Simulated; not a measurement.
## Single-point calculation of Al2BH5O

The run: single-point calculation of Al2BH5O. Method and program: RHF-CCSD(T), frozen core/def2-TZVPP.

The geometry comes from this level: PBE0-D4/def2-TZVP.

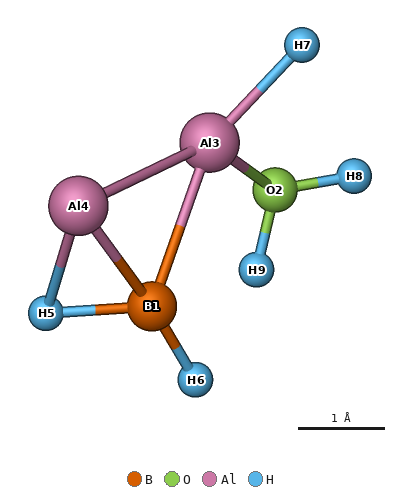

*The input geometry (ball-and-stick view, seen at a tilt; atoms are numbered from 1 in the order of the input). Sticks mark near contacts.*

Bond lengths as drawn: Al–Al 2.59 Å, Al–B 2.06 to 2.09 Å, Al–H 1.59 to 1.93 Å, Al–O 2.01 Å, B–H 1.21 to 1.24 Å and H–O 0.96 to 0.97 Å.

**Input file**
```yaml
crystal:
  periodic: [false, false, false]
  atoms:
    - {symbol: B, position_ang: [-0.458309, 0.720852, -1.161942]}
    - {symbol: O, position_ang: [-0.089747, -0.397405, 1.609347]}
    - {symbol: Al, position_ang: [0.781523, -0.644110, -0.179624]}
    - {symbol: Al, position_ang: [0.548076, -0.174118, -2.718519]}
    - {symbol: H, position_ang: [-1.203940, 0.181055, -1.995749]}
    - {symbol: H, position_ang: [-1.053669, 1.435462, -0.387181]}
    - {symbol: H, position_ang: [2.226677, -0.937941, 0.417378]}
    - {symbol: H, position_ang: [0.413728, -0.143727, 2.391848]}
    - {symbol: H, position_ang: [-0.850205, 0.192611, 1.502369]}
basis:
  gaussian: {orbitals: def2-TZVPP}
correlation: {method: ccsd_t}
```

Run on 2 threads of Arm Neoverse V1, 23 GiB of memory available, shared host.

Launched with:
```bash
dft run in.yaml --threads 2 --pin off --events-out ev --progress --plain --max-ram 4352MiB
```

**What the program printed**
```
Functional definition: HF
  name "HF"
  cite "Fock, Z. Phys. 61, 126 (1930) doi:10.1007/BF01340294"
  parent pbe
  exchange = exact_x
  correlation = 0
1288 factors; integrals over basis functions are off by at most 1.1e-3 eV
mean field evaluation 1: about -15948.9464 eV, gradient 3.7e1 eV
mean field evaluation 2: about -15949.1381 eV, gradient 3.7e1 eV
mean field evaluation 4: about -15953.0822 eV, gradient 3.4e0 eV
mean field evaluation 8: about -15953.1669 eV, gradient 3.2e-1 eV
mean field evaluation 16: about -15953.1687 eV, gradient 3.1e-6 eV
mean field evaluation 32: about -15932.5914 eV, gradient 3.3e1 eV
mean field -15953.16873011 eV, -586.2681373856 hartree, gradient 3.1e-6 eV, S^2 0.000000; 1 other end points of the search recorded, 0 dependent functions left out; unrestricted orbitals would lower it
12 core orbitals not correlated: weight in the atoms' cores, before any rotation towards them, 1.000 or more for the frozen orbitals, at most 0.000 for the correlated occupied ones
reference -15953.16873011 eV, -586.2681373856 hartree; 10, 10 occupied and 194, 194 virtual orbitals, 1288 factors
second order -14.63999838 eV of doubles, -0.00000000 eV of singles
cycle   1  -15.11394996 eV  change   -4.7e-1 eV  update   1.0e-1
cycle   2  -15.55757176 eV  change   -4.4e-1 eV  update   3.5e-2
cycle   3  -15.64360185 eV  change   -8.6e-2 eV  update   1.7e-2
cycle   4  -15.63275373 eV  change    1.1e-2 eV  update   5.2e-3
cycle   5  -15.63264706 eV  change    1.1e-4 eV  update   2.5e-3
cycle   6  -15.63280455 eV  change   -1.6e-4 eV  update   1.1e-3
cycle   7  -15.63243310 eV  change    3.7e-4 eV  update   5.3e-4
cycle   8  -15.63263743 eV  change   -2.0e-4 eV  update   2.6e-4
cycle   9  -15.63273080 eV  change   -9.3e-5 eV  update   1.2e-4
cycle  10  -15.63264586 eV  change    8.5e-5 eV  update   5.8e-5
cycle  11  -15.63267013 eV  change   -2.4e-5 eV  update   3.1e-5
cycle  12  -15.63267471 eV  change   -4.6e-6 eV  update   1.5e-5
```

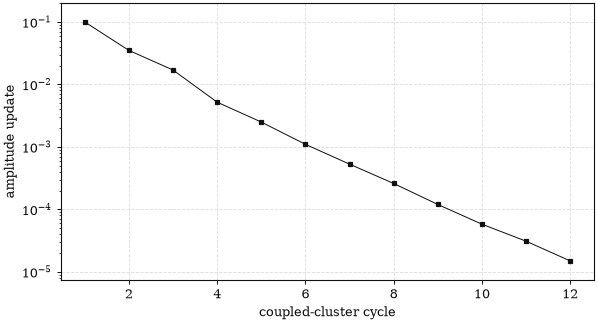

*Convergence of the coupled-cluster equations: amplitude update against the coupled-cluster cycle.*

The residual falls at every step.

```
perturbative correction -0.71811697 eV, -0.0263903120 hartree
Total energy: -15969.51952180 eV, -586.8690178969 hartree
```

**Summary**

- outcome: converged
- total energy: −15969.5195 eV
- mean-field energy: −15953.1687 eV
- CCSD correlation: −15.6327 eV
- (T) correction: −0.7181 eV
- T1 diagnostic: 0.016
- SCF solution under orbital rotations: stable within restricted orbitals
- wall time: 65 s (CPU time 2.1 min)
- peak memory: 2.9 GiB
